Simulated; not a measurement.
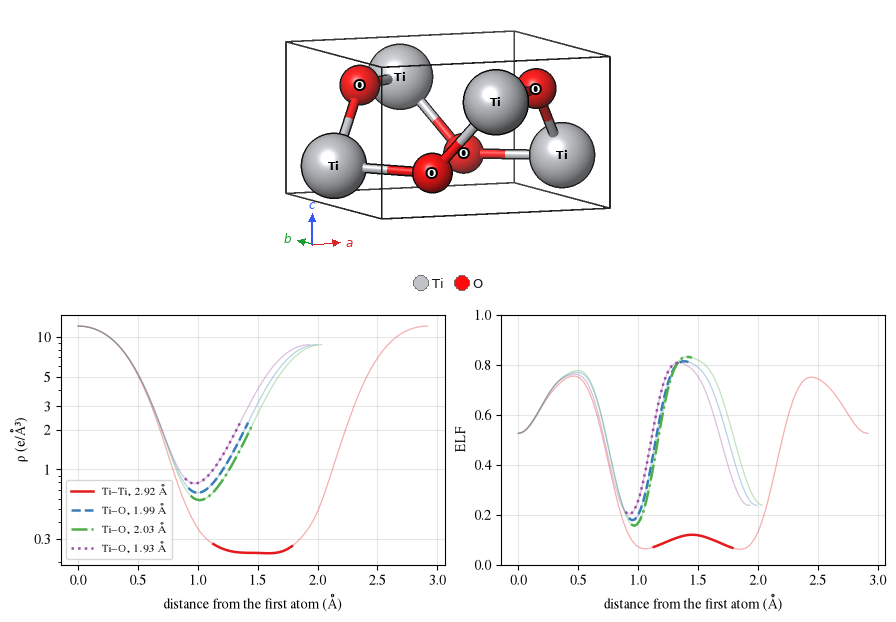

*TiO2. Valence electron density and ELF along straight lines between neighbouring atoms. Thin, pale parts lie inside the atomic spheres. The structure is drawn too.*

Space group P-42₁m; changed on purpose from its base cell (mode 4 frozen in at -0.047 Å, equal normal strain along x and y +0.0400); not relaxed (largest force 0.4 eV/Å); computed pressure about −16 GPa in this cell; computed without spin polarisation; PAW files of the earlier set (soft_1).

Method: DFT LDA, scalar-relativistic, plane waves, PAW.

The density is the valence pseudo-density of a PAW calculation; it isn't the true density close to the nuclei.

```cif
data_structure
_symmetry_space_group_name_H-M 'P 1'
_symmetry_Int_Tables_number 1
_cell_length_a 4.7311
_cell_length_b 4.7311
_cell_length_c 2.9175
_cell_angle_alpha 90.000
_cell_angle_beta 90.000
_cell_angle_gamma 90.000
_cell_volume 65.30
loop_
_atom_site_label
_atom_site_type_symbol
_atom_site_fract_x
_atom_site_fract_y
_atom_site_fract_z
_atom_site_occupancy
Ti1 Ti 0.50000 0.00000 0.73396 1
Ti2 Ti 0.00000 0.50000 0.26604 1
O1 O 0.80395 0.30395 0.75179 1
O2 O 0.69605 0.80395 0.24821 1
O3 O 0.19605 0.69605 0.75179 1
O4 O 0.30395 0.19605 0.24821 1
```

What can be read from the curves?

Answer. Ti–Ti (2.92 Å): ρ at the midpoint is about 0.23 e/Å³; the ELF is about 0.10 at the midpoint: no shared electron pair shows on this line.
Ti–O (1.99 Å): ρ is about 0.67 e/Å³ halfway; the ELF peaks at about 0.80 in the valence shell of O, 0.6 Å from its nucleus, and is about 0.20 at the midpoint (no localised pair shows between them).
Ti–O (2.03 Å): the density is about 0.59 e/Å³ at the midpoint; the ELF peaks at about 0.85 in the valence shell of O, 0.6 Å from its nucleus, and is about 0.20 at the midpoint: no localised pair shows between them.
Ti–O (1.93 Å): ρ is about 0.78 e/Å³ halfway; the ELF peaks at about 0.80 in the valence shell of O, 0.6 Å from its nucleus, and is about 0.20 at the midpoint (no localised pair shows between them).

Run time: the LDA single point behind this (6 atoms in its input) took 2.8 s of wall time on 4 threads of Intel Xeon 6975P-C (Granite Rapids), with a peak memory of 0.49 GiB. Command: `dft run input.yaml --threads 4 --pin off --max-ram 8192MiB --backend cpu --events-out ev --progress --plain --runs-dir out`. The host was shared with other jobs. The program was a development build.
